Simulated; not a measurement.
# CH₄BClF₂Si: one molecule under many settings

Aim: run CH₄BClF₂Si under a spread of inputs, and see what each costs and gives.

Computed with an electronic-structure code, Gaussian basis. Level: the settings change from run to run.

## Step 1: The geometry

An earlier PBE0-D4 in a triple-zeta def2 set relaxation fixed the geometry.

10 atoms, charge 0, spin multiplicity 1.

Atoms are counted from 1 here; the program's logs count them from 0.

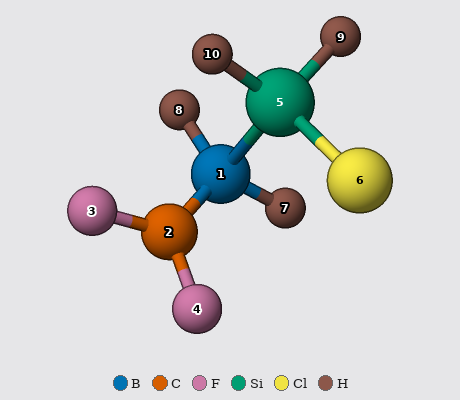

The structure; boron blue, carbon orange, fluorine pink, silicon teal, chlorine yellow, hydrogen brown; atoms are numbered from 1 in the order of the file.

## Step 2: PBE-QIDH/def2-TZVPP

Set apart from the defaults: atoms shaken by 0.08 Å, high accuracy.

in.yaml reads:

```yaml
crystal:
  periodic: [false, false, false]
  atoms:
    - {symbol: B, position_ang: [-0.178616, -0.923091, 0.198574]}
    - {symbol: C, position_ang: [0.779334, -0.821516, -0.901149]}
    - {symbol: F, position_ang: [2.015629, -0.639378, -0.671211]}
    - {symbol: F, position_ang: [0.215682, -0.762373, -2.108398]}
    - {symbol: Si, position_ang: [-0.298684, 1.033625, 0.607292]}
    - {symbol: Cl, position_ang: [-1.328934, 2.162173, -0.903830]}
    - {symbol: H, position_ang: [-1.237276, -1.253662, 0.057898]}
    - {symbol: H, position_ang: [0.400915, -1.273016, 1.132728]}
    - {symbol: H, position_ang: [-1.230566, 1.052173, 1.699620]}
    - {symbol: H, position_ang: [1.008518, 1.540632, 0.868135]}
basis:
  gaussian: {orbitals: def2-TZVPP}
hamiltonian: {xc: {name: PBE-QIDH}}
accuracy: high
```

Run with:

```
> dft run in.yaml --threads 4 --pin off --events-out ev --progress --plain --max-ram 10444MiB
```

The log of the run:

```text
Functional definition: PBE-QIDH
  name "PBE-QIDH"
  cite "Brémond, Sancho-García, Pérez-Jiménez & Adamo, J. Chem. Phys. 141, 031101 (2014) doi:10.1063/1.4890314"
  cite "Perdew, Burke & Ernzerhof, Phys. Rev. Lett. 77, 3865 (1996) doi:10.1103/PhysRevLett.77.3865"
  parameter a = 3^(-1/3)
  parameter c = 1/3
  exchange = (1 - a)*pbe_x + a*exact_x
  correlation = (1 - c)*pbe_c + c*(mp2_os + mp2_ss)
4501 factors; integrals over basis functions are off by at most 4.2e-8 eV
mean field evaluation 1: about -27580.7833 eV, gradient 3.6e1 eV
mean field evaluation 2: about -27580.9910 eV, gradient 3.6e1 eV
mean field evaluation 4: about -27583.9270 eV, gradient 4.5e0 eV
mean field evaluation 8: about -27583.9782 eV, gradient 3.6e-1 eV
mean field evaluation 16: about -27583.9786 eV, gradient 6.6e-4 eV
mean field -27583.97860838 eV, -1013.6925167658 hartree, gradient 4.4e-8 eV, S^2 0.000000; 0 other end points of the search recorded, 0 dependent functions left out
14 core orbitals not correlated: weight in the atoms' cores, before any rotation towards them, 1.000 or more for the frozen orbitals, at most 0.000 for the correlated occupied ones
reference -27583.97860961 eV, -1013.6925168110 hartree; 18, 18 occupied and 232, 232 virtual orbitals, 4501 factors
second order -33.36043672 eV of doubles, -0.00000000 eV of singles
Total energy: -27595.09875519 eV, -1014.1011746233 hartree
```

Wall time 48 s (4 threads, shared host); peak memory 2 GiB.

## Step 3: B97/6-31++G**

This run has high accuracy.

in.yaml reads:

```yaml
crystal:
  periodic: [false, false, false]
  atoms:
    - {symbol: B, position_ang: [-0.158784, -1.048090, 0.250362]}
    - {symbol: C, position_ang: [0.684898, -0.792646, -0.936523]}
    - {symbol: F, position_ang: [1.967567, -0.579453, -0.927468]}
    - {symbol: F, position_ang: [0.254655, -0.642090, -2.149349]}
    - {symbol: Si, position_ang: [-0.332189, 0.976213, 0.623752]}
    - {symbol: Cl, position_ang: [-1.252257, 2.040329, -0.876876]}
    - {symbol: H, position_ang: [-1.292554, -1.366361, 0.045079]}
    - {symbol: H, position_ang: [0.440166, -1.293711, 1.262373]}
    - {symbol: H, position_ang: [-1.202873, 1.032103, 1.820247]}
    - {symbol: H, position_ang: [0.974372, 1.622606, 0.891403]}
basis:
  gaussian: {orbitals: "6-31++G**"}
hamiltonian: {xc: {name: B97}}
accuracy: high
output: {forces: true}
```

The command is unchanged.

The log of the run (excerpt; [...] marks lines left out):

```text
Functional definition: B97
  name "B97"
  cite "Becke, J. Chem. Phys. 107, 8554 (1997) doi:10.1063/1.475007"
[...]
      + integral(e_c_pw_opposite_spin*poly(b97_u_opposite, cos0, cos1, cos2))
3060 factors; integrals over basis functions are off by at most 3.9e-9 eV
[...]
mean field -27607.12525927 eV, -1014.5431404967 hartree, gradient 3.0e-8 eV, S^2 0.000000; 0 other end points of the search recorded, 0 dependent functions left out
[...]
reference -27607.12526367 eV, -1014.5431406582 hartree; 32, 32 occupied and 114, 114 virtual orbitals, 3060 factors
Total energy: -27607.12526367 eV, -1014.5431406582 hartree
Atom 0 at    -0.158784    -1.048090     0.250362 Å, force    -0.188227    -0.151664     0.285907 eV/Å
Atom 1 at     0.684898    -0.792646    -0.936523 Å, force    -0.264787    -0.314461     0.396989 eV/Å
Atom 2 at     1.967567    -0.579453    -0.927468 Å, force     0.871992     0.136579     0.018975 eV/Å
Atom 3 at     0.254655    -0.642090    -2.149349 Å, force    -0.297574     0.086714    -0.822383 eV/Å
Atom 4 at    -0.332189     0.976213     0.623752 Å, force     0.122820     0.047869     0.390308 eV/Å
Atom 5 at    -1.252257     2.040329    -0.876876 Å, force    -0.239697     0.300818    -0.324472 eV/Å
Atom 6 at    -1.292554    -1.366361     0.045079 Å, force    -0.001736    -0.064944     0.007116 eV/Å
Atom 7 at     0.440166    -1.293711     1.262373 Å, force    -0.009500    -0.066788     0.004586 eV/Å
Atom 8 at    -1.202873     1.032103     1.820247 Å, force    -0.013323     0.013537     0.030196 eV/Å
Atom 9 at     0.974372     1.622606     0.891403 Å, force     0.020031     0.012342     0.012779 eV/Å
Dipole moment:     0.193266    -0.103189     0.139009 e Å
```

Run time: 36 s. Hardware: 4 threads, shared host; peak memory 1 GiB.

Largest force 0.883 eV/Å, dipole 1.25 D.

## Step 4: PBE-QIDH/def2-TZVPD

This run has the search for lower states set to light.

in.yaml, as its differences from that of step 3:

```diff
@@ -14,5 +14,5 @@
 basis:
-  gaussian: {orbitals: "6-31++G**"}
-hamiltonian: {xc: {name: B97}}
-accuracy: high
+  gaussian: {orbitals: def2-TZVPD}
+hamiltonian: {xc: {name: PBE-QIDH}}
+scf: {lower_state_search: light}
 output: {forces: true}
```

Same command.

The log of the run (excerpt; [...] marks lines left out):

```text
Functional definition: PBE-QIDH
  name "PBE-QIDH"
  cite "Brémond, Sancho-García, Pérez-Jiménez & Adamo, J. Chem. Phys. 141, 031101 (2014) doi:10.1063/1.4890314"
  cite "Perdew, Burke & Ernzerhof, Phys. Rev. Lett. 77, 3865 (1996) doi:10.1103/PhysRevLett.77.3865"
[...]
1826 factors; integrals over basis functions are off by at most 6.7e-4 eV
[...]
mean field -27584.95095332 eV, -1013.7282497832 hartree, gradient 2.2e-6 eV, S^2 0.000000; 0 other end points of the search recorded, 0 dependent functions left out
14 core orbitals not correlated: weight in the atoms' cores, before any rotation towards them, 1.000 or more for the frozen orbitals, at most 0.000 for the correlated occupied ones
reference -27584.95097407 eV, -1013.7282505456 hartree; 18, 18 occupied and 247, 247 virtual orbitals, 1826 factors
second order -33.03846451 eV of doubles, -0.00000000 eV of singles
[...]
Atom 0 at    -0.158784    -1.048090     0.250362 Å, force    -0.020157    -0.062073     0.029685 eV/Å
Atom 1 at     0.684898    -0.792646    -0.936523 Å, force     0.123718     0.113344    -0.189048 eV/Å
Atom 2 at     1.967567    -0.579453    -0.927468 Å, force    -0.352209    -0.041841    -0.017278 eV/Å
Atom 3 at     0.254655    -0.642090    -2.149349 Å, force     0.136109    -0.028028     0.326587 eV/Å
Atom 4 at    -0.332189     0.976213     0.623752 Å, force     0.012570     0.114873     0.015487 eV/Å
Atom 5 at    -1.252257     2.040329    -0.876876 Å, force     0.069539    -0.089474     0.102473 eV/Å
Atom 6 at    -1.292554    -1.366361     0.045079 Å, force     0.099976     0.041841    -0.004368 eV/Å
Atom 7 at     0.440166    -1.293711     1.262373 Å, force    -0.033375     0.039339    -0.097101 eV/Å
Atom 8 at    -1.202873     1.032103     1.820247 Å, force     0.087470    -0.018704    -0.132827 eV/Å
Atom 9 at     0.974372     1.622606     0.891403 Å, force    -0.123642    -0.069277    -0.033609 eV/Å
Dipole moment:     0.169043    -0.077446     0.101212 e Å
```

Run time: 52 s. Hardware: 4 threads, shared host; peak memory 1.1 GiB.

Largest force 0.355 eV/Å, dipole 1.02 D.

## Step 5: B3LYP5/aug-pcseg-2

This run has charge +1, multiplicity 2, restricted open-shell orbitals, coordinates scaled by 1.05, the search for lower states set to off.

in.yaml reads:

```yaml
crystal:
  periodic: [false, false, false]
  atoms:
    - {symbol: B, position_ang: [-0.166723, -1.100495, 0.262880]}
    - {symbol: C, position_ang: [0.719143, -0.832279, -0.983350]}
    - {symbol: F, position_ang: [2.065945, -0.608426, -0.973841]}
    - {symbol: F, position_ang: [0.267387, -0.674195, -2.256816]}
    - {symbol: Si, position_ang: [-0.348798, 1.025023, 0.654939]}
    - {symbol: Cl, position_ang: [-1.314870, 2.142346, -0.920720]}
    - {symbol: H, position_ang: [-1.357182, -1.434679, 0.047333]}
    - {symbol: H, position_ang: [0.462175, -1.358397, 1.325492]}
    - {symbol: H, position_ang: [-1.263017, 1.083708, 1.911260]}
    - {symbol: H, position_ang: [1.023091, 1.703737, 0.935973]}
basis:
  gaussian: {orbitals: aug-pcseg-2}
total_charge: 1
magnetization: {spin_polarized: false, initial_magnetization: 1}
hamiltonian: {xc: {name: B3LYP5}}
scf: {lower_state_search: off}
output: {forces: true}
```

The command is unchanged.

The log of the run (excerpt; [...] marks lines left out):

```text
Functional definition: B3LYP5
  name "B3LYP5"
  cite "Stephens, Devlin, Chabalowski & Frisch, J. Phys. Chem. 98, 11623 (1994) doi:10.1021/j100096a001"
  cite "Becke, Phys. Rev. A 38, 3098 (1988) doi:10.1103/PhysRevA.38.3098"
  cite "Lee, Yang & Parr, Phys. Rev. B 37, 785 (1988) doi:10.1103/PhysRevB.37.785"
  cite "Vosko, Wilk & Nusair, Can. J. Phys. 58, 1200 (1980) doi:10.1139/p80-159"
[...]
1713 factors; their error is unknown
[...]
mean field -27600.88016757 eV, -1014.3136376097 hartree, gradient 7.5e-6 eV, S^2 0.750000; 0 other end points of the search recorded, 0 dependent functions left out
[...]
reference -27600.88050118 eV, -1014.3136498696 hartree; 32, 31 occupied and 344, 345 virtual orbitals, 1713 factors
Total energy: -27600.88050118 eV, -1014.3136498696 hartree
Atom 0 at    -0.166723    -1.100495     0.262880 Å, force    -0.375907    -1.582336     0.317022 eV/Å
Atom 1 at     0.719143    -0.832279    -0.983350 Å, force     2.411031     1.154748    -3.552592 eV/Å
Atom 2 at     2.065945    -0.608426    -0.973841 Å, force    -3.709759    -0.748095     0.086417 eV/Å
Atom 3 at     0.267387    -0.674195    -2.256816 Å, force     1.177875    -0.594520     3.498231 eV/Å
Atom 4 at    -0.348798     1.025023     0.654939 Å, force    -0.720149     2.969249     0.916678 eV/Å
Atom 5 at    -1.314870     2.142346    -0.920720 Å, force     0.879705    -1.248597     1.253123 eV/Å
Atom 6 at    -1.357182    -1.434679     0.047333 Å, force     1.320652     0.612866     0.190173 eV/Å
Atom 7 at     0.462175    -1.358397     1.325492 Å, force    -0.668424     0.666441    -1.098775 eV/Å
Atom 8 at    -1.263017     1.083708     1.911260 Å, force     0.553679    -0.409358    -1.093294 eV/Å
Atom 9 at     1.023091     1.703737     0.935973 Å, force    -0.868704    -0.820398    -0.516984 eV/Å
Dipole moment:     0.019957    -0.251485     0.606899 e Å
Checks for a lower state left out: stability, starts, cluster_reference, orbital_swaps, neighbouring_geometries, increment
```

It took 34 s on 4 threads, shared host; peak memory 1.9 GiB.

Largest force 4.446 eV/Å.

## Step 6: BLYP/aug-cc-pVDZ

Set apart from the defaults: charge +1, multiplicity 2, a point charge of 1.00 e beside it, D3(BJ) with three-body dispersion, high accuracy.

in.yaml reads:

```yaml
crystal:
  periodic: [false, false, false]
  atoms:
    - {symbol: B, position_ang: [-0.158784, -1.048090, 0.250362]}
    - {symbol: C, position_ang: [0.684898, -0.792646, -0.936523]}
    - {symbol: F, position_ang: [1.967567, -0.579453, -0.927468]}
    - {symbol: F, position_ang: [0.254655, -0.642090, -2.149349]}
    - {symbol: Si, position_ang: [-0.332189, 0.976213, 0.623752]}
    - {symbol: Cl, position_ang: [-1.252257, 2.040329, -0.876876]}
    - {symbol: H, position_ang: [-1.292554, -1.366361, 0.045079]}
    - {symbol: H, position_ang: [0.440166, -1.293711, 1.262373]}
    - {symbol: H, position_ang: [-1.202873, 1.032103, 1.820247]}
    - {symbol: H, position_ang: [0.974372, 1.622606, 0.891403]}
basis:
  gaussian: {orbitals: aug-cc-pVDZ, point_charges: [{charge: 1.00, position_ang: [4.592, 0.858, -0.314]}]}
total_charge: 1
magnetization: {spin_polarized: true, initial_magnetization: 1}
hamiltonian: {xc: {name: BLYP}, dispersion: d3bjatm}
accuracy: high
```

The command is unchanged.

The log of the run (excerpt; [...] marks lines left out):

```text
Functional definition: BLYP
  name "BLYP"
  cite "Becke, Phys. Rev. A 38, 3098 (1988) doi:10.1103/PhysRevA.38.3098"
  cite "Lee, Yang & Parr, Phys. Rev. B 37, 785 (1988) doi:10.1103/PhysRevB.37.785"
[...]
3669 factors; integrals over basis functions are off by at most 3.9e-9 eV
[...]
mean field -27599.38570364 eV, -1014.2587170733 hartree, gradient 4.8e-8 eV, S^2 0.751781; 6 other end points of the search recorded, 0 dependent functions left out
reference -27599.38579697 eV, -1014.2587205030 hartree; 32, 31 occupied and 150, 151 virtual orbitals, 3669 factors
Total energy: -27599.93274736 eV, -1014.2788205590 hartree
```

It took 36 s on 4 threads, shared host; peak memory 1.2 GiB.

⟨S²⟩ 0.752.

(Part 1 of 2 ends here.)
